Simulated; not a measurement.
Single-point calculation, with input and output: CO2

- system: CO2 (I-42d, 6 atoms in the cell)
- method: DFT PBE, scalar-relativistic, plane waves, PAW, no spin polarisation

The structure derives from an entry of the Crystallography Open Database. It belongs to a series of runs on one base structure; here: formal polarisation by the Berry phase. Figures and captions count atoms from 1; the log counts them from 0 in places.

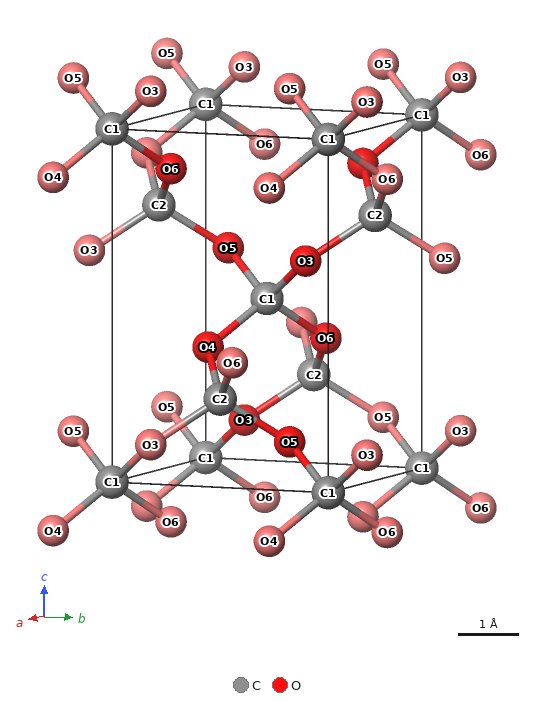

**Figure 1.** The structure as given in the input (ball-and-stick view of the cell 2 times as large as that of the calculation, set on its symmetry axes, seen slightly off an axis; neighbours outside the cell are drawn fainter; atoms are numbered from 1 in the order of the input).

### Input file
```yaml
crystal:
  lattice:
    - [-1.9824135385, 1.9824135385, 2.9913663723]
    - [1.9824135385, -1.9824135385, 2.9913663723]
    - [1.9824135385, 1.9824135385, -2.9913663723]
  atoms:
    - { symbol: C, position: [0.0, 0.0, 0.0] }
    - { symbol: C, position: [0.75, 0.25, 0.5] }
    - { symbol: O, position: [0.375, 0.2893122306, 0.4143122306] }
    - { symbol: O, position: [0.7106877694, 0.125, 0.0856877694] }
    - { symbol: O, position: [0.875, 0.9606877694, 0.5856877694] }
    - { symbol: O, position: [0.0393122306, 0.625, 0.9143122306] }
basis:
  ecutwfc: 420
  ecutrho_ratio: 4
kpoints:
  mp_grid: { grid: [10, 10, 10] }
hamiltonian:
  xc: pbe
scf:
  occupations: { method: fixed }
  convergence: { dr2_threshold: 1.0e-11 }
output:
  forces: true
  stress: true
  eigenvalues: true
  polarization: {}
```

Run on 8 threads of Arm Neoverse V1, 24 GiB of memory available, shared host.

Run as:
```bash
dft run input.yaml --threads 8 --pin off --max-ram 15360MiB --backend cpu --events-out ev --progress --plain --runs-dir out
```

### Output
```
Engine: dft, aarch64-unknown-linux-gnu
Pseudopotentials: kind: paw
Pseudopotential: C, paw, valence charge 4, recommended cutoff 420 eV (normal), C.paw
Pseudopotential: O, paw, valence charge 6, recommended cutoff 420 eV (normal), O.paw
Functional definition: PBE
  parameter kappa = 0.804
  parameter beta = 0.06672455060314922
  exchange = pbe_x(kappa = kappa, mu = beta*pi^2/3)
  correlation = pbe_c(beta = beta)
Crystal: 6 atoms, lattice volume = 47.024 Å³
Basis set: ecut = 420 eV, 909 PW (Γ), exchange–correlation on 60×60×60 points (8 copies of the dense FFT grid, shifted against one another)
Bands: 22, of which v1, the nominal top of the filled ones, is band 16 counted from 1 (15 counted from 0)
Symmetry: 8 space group operations
Space group: I-42d (ITA 122), of the structure as read, at distance tolerance 3.6e-5 Å
k-points: 102 of 1000 (time reversal used)
Non-local potential: C, projectors of the file, l = 0: 2, l = 1: 2, l = 2: 1
Non-local potential: O, projectors of the file, l = 0: 2, l = 1: 2, l = 2: 1
PAW form: soft (Blöchl's): semilocal exchange-correlation on the pseudo side does not see the compensation charge
PAW one-centre angular grid: C, 110 points (default); XC on 64 Gauss nodes
PAW one-centre angular grid: O, 110 points (default); XC on 64 Gauss nodes
Initial density: superposition of atomic densities (neutral atoms: chi_scale 0, normalization atom), corrected by the library's trained network
Initial wavefunctions: pseudopotential atomic-orbital guess
Functional: x = pbe(κ = 0.804, μ = 0.2195149727645171), c = pbe(β = 0.06672455060314922)
SCF iter   1: F=—  HF=-2766.904500 eV  |F-HF|=—  |Δ(HF+E_count)|=         —  Δρ=5.91e-3  dr2=1.02e-2  ethr=1.77e-3  ⟨swp⟩=5.0  Hψ=8639  notcnv=0  defer=393
preconditioner: auto → none  [insulator: Δε(μ)=7.762 eV  Ē_g=18.936 eV  n_scr=14 (ndim 8)  ℏωp=30.6 eV  f_vac=0.041  ε∞_Penn≈3.6]
SCF iter   2: F=—  HF=-2766.904566 eV  |F-HF|=—  |Δ(HF+E_count)|=   6.63e-5  Δρ=2.93e-3  dr2=1.47e-3  ethr=3.18e-5  ⟨swp⟩=2.1  Hψ=4495  notcnv=0  defer=406
SCF iter   3: F=—  HF=-2766.904688 eV  |F-HF|=—  |Δ(HF+E_count)|=   1.22e-4  Δρ=1.32e-3  dr2=1.73e-4  ethr=4.59e-6  ⟨swp⟩=2.0  Hψ=3472  notcnv=0  defer=406
SCF iter   4: F=—  HF=-2766.904965 eV  |F-HF|=—  |Δ(HF+E_count)|=   2.76e-4  Δρ=3.22e-4  dr2=1.10e-5  ethr=5.41e-7  ⟨swp⟩=3.0  Hψ=3875  notcnv=0  defer=211
SCF iter   5: F=—  HF=-2766.904987 eV  |F-HF|=—  |Δ(HF+E_count)|=   2.19e-5  Δρ=3.45e-5  dr2=1.49e-7  ethr=3.43e-8  ⟨swp⟩=2.8  Hψ=3986  notcnv=0  defer=202
SCF iter   6: F=—  HF=-2766.904986 eV  |F-HF|=—  |Δ(HF+E_count)|=   2.16e-7  Δρ=2.50e-6  dr2=1.01e-9  ethr=4.67e-10  ⟨swp⟩=2.0  Hψ=3654  notcnv=0  defer=202
SCF iter   7: F=—  HF=-2766.904986 eV  |F-HF|=—  |Δ(HF+E_count)|=   3.11e-9  Δρ=3.59e-7  dr2=2.05e-11  ethr=3.16e-12  ⟨swp⟩=2.0  Hψ=3674  notcnv=0  defer=202
SCF iter   8: F=-2766.904986 eV  HF=-2766.904986 eV  |F-HF|=0.00e0  |Δ(HF+E_count)|=  2.14e-11  Δρ=4.95e-8  dr2=3.64e-13  ethr=1.00e-12  ⟨swp⟩=11.8  Hψ=12650  notcnv=0
SCF 1 converged in 8 iterations: F = -2766.904986 eV  dr2 = 3.64e-13
  greatest PAW one-centre occupation: 0.865 electrons in one spin orbital (limit 2), on the O atom at site 5 (counted from 0), in its partial waves of l = 0
```

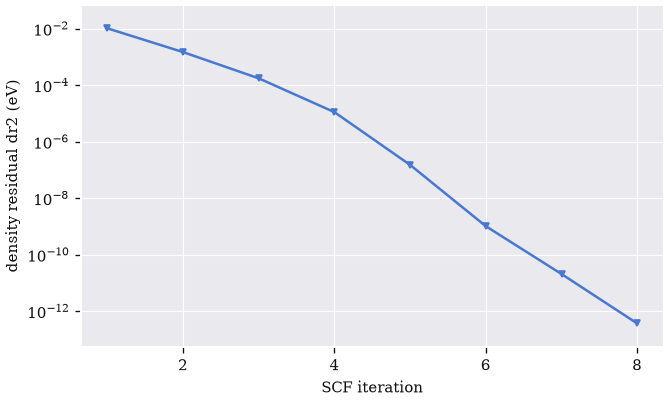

**Figure 2.** Convergence of the self-consistent field: density residual dr2 against the SCF iteration. The residual falls at every step.

```
NSCF: frozen V_eff on 105 k-points
SCF converged after 8 iterations
Free energy (F): -2766.904986 eV
Harris-Foulkes:  -2766.904986 eV  (|F-HF|=0.00e0)
Internal energy: -2766.904986 eV  (E = F + TS)
E sigma→0 (E₀):  -2766.904986 eV
Fermi energy:    4.962272 eV
--- Per-component energies (eV) ---
  E_band       = -115.676287
  E_kinetic    = 881.833467
  E_local      = -1773.687375  (includes V_loc(G=0)·N_el)
  E_nonlocal   = 244.162383
  E_hartree    = 590.256672
  E_xc         = -387.578596
  E_vxc        = -491.237364  (∫ρ·V_xc dr)
  E_paw        = -831.669853  (= ΣΔE_a)
  E_vpaw       = -157.270779  (= ΣTr[D̂ρ^β])
  E_aug_tail   = 0.010032  (compensation charges beyond the density's cutoff)
  E_ewald      = -1490.231717
  E_smearing   = -0.000000  (= −TS)
  E_closure    = 0.000000  (closes the sum)
  Σ components = -2766.904986   (vs F -2766.904986, Δ=0.00e0)
--- Forces (eV/Å), atoms counted from 1 ---
  atom   1  C     -0.00000000    -0.00000000     0.00000000
  atom   2  C     -0.00000000    -0.00000000     0.00000000
  atom   3  O      0.00013970    -0.00000000    -0.00000000
  atom   4  O      0.00000000    -0.00013970    -0.00000000
  atom   5  O     -0.00013970    -0.00000000     0.00000000
  atom   6  O      0.00000000     0.00013970     0.00000000
  max |Σ_I F_I| component: 1.84e-16 eV/Å
--- Stress (GPa, compression-positive) ---
        0.003683       0.000000      -0.000000
        0.000000       0.003683       0.000000
       -0.000000       0.000000      -0.006792
  P = ⅓ Tr σ = 0.0002 GPa (0.002 kbar)
--- Band table (eV; the first three rows and the last of 102) ---
  k-point 0: bands = ["-18.9478", "-13.9102", "-13.9102", "-13.2278", "-9.5537", "-4.6279", "-4.6279", "-3.3408", "0.5019", "1.3546", "2.5863", "3.7798", "3.7798", "4.0907", "4.0907", "4.5386", "12.6694", "14.0759", "14.2167", "14.2167", "17.2692", "17.5052"]
  k-point 1: bands = ["-18.8608", "-14.1515", "-13.9301", "-13.2799", "-9.3101", "-4.7633", "-4.4953", "-3.2255", "0.3998", "1.5193", "2.6503", "3.6638", "3.8628", "3.9255", "4.0269", "4.4434", "12.7525", "14.1688", "14.3313", "14.3411", "17.2402", "17.4584"]
  k-point 2: bands = ["-18.6039", "-14.7373", "-13.9769", "-13.4293", "-8.7074", "-5.0843", "-4.1308", "-2.9672", "0.1587", "1.9053", "2.8185", "2.9463", "3.8539", "3.8583", "4.0914", "4.3373", "12.9221", "14.1304", "14.7102", "14.7455", "17.1097", "17.5994"]
  k-point 101: bands = ["-16.9385", "-16.9385", "-14.1750", "-14.1750", "-5.5248", "-5.5248", "-3.3609", "-3.3609", "1.7438", "1.7438", "1.8567", "1.8567", "2.1306", "2.1306", "4.9623", "4.9623", "13.8962", "13.8962", "15.5700", "15.5700", "16.3899", "16.3899"]
--- Formal polarisation (Berry phase): one branch of a lattice of values; only differences between neighbouring runs are physical ---
  axis  mesh            electronic          ionic      p = total  spread (rad)  least overlap  resolved gap  δp at fixed H ≤   (phases in cycles; p mod 2; gap in eV; gap and δp judge the states as solved, not the mesh's step, its correction or the SCF's stop)
  b1    10×10×10        0.00000000    15.00000000    15.00000000      0.063994         0.9804        8.1264           1.4e-6
  b2    10×10×10       -0.00000000    13.00000000    13.00000000      0.063994         0.9804        8.1264           1.4e-6
  b3    10×10×10        0.00000000    14.00000000    14.00000000      0.000000         0.9799        8.1264           1.7e-6
  quantum along a1:   0.17437029 e/Å² =   279.372002 µC/cm²
  quantum along a2:   0.17437029 e/Å² =   279.372002 µC/cm²
  quantum along a3:   0.17437029 e/Å² =   279.372002 µC/cm²
  P = (  0.50589151,   0.67452202,   0.89059353) e/Å² = (  810.527560,  1080.703413,  1426.888140) µC/cm²  (mod the quanta)
```

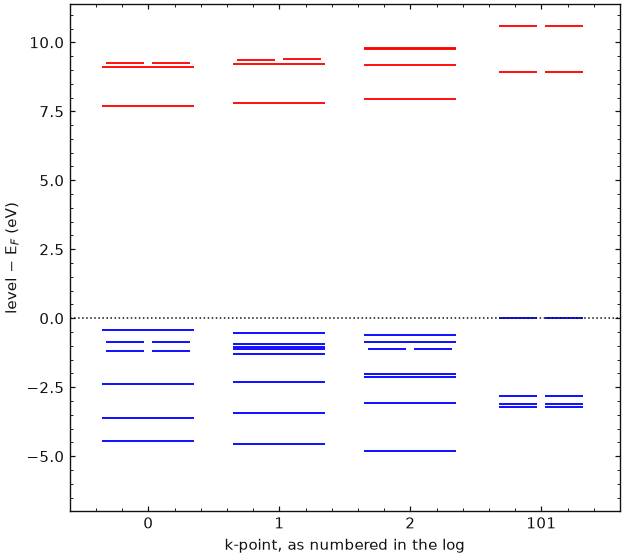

**Figure 3.** Kohn–Sham levels near the Fermi level (dotted) at the few k-points that the log prints; levels within 0.02 eV of each other stand side by side. Among these points the highest filled and lowest empty levels are 7.71 eV apart, which is the gap on the mesh.

### Summary

```csv
quantity,value
outcome,converged
space group (tolerance 0.01 Å),I-42d (122)
electrons treated,32
free energy,−2766.9050 eV
Fermi energy,4.962 eV
gap on the k-point mesh,7.71 eV
pressure,0.00 GPa
largest force (length of the vector),under 0.001 eV/Å
wall time,4.7 s (CPU time 34 s)
peak memory,0.61 GiB
```
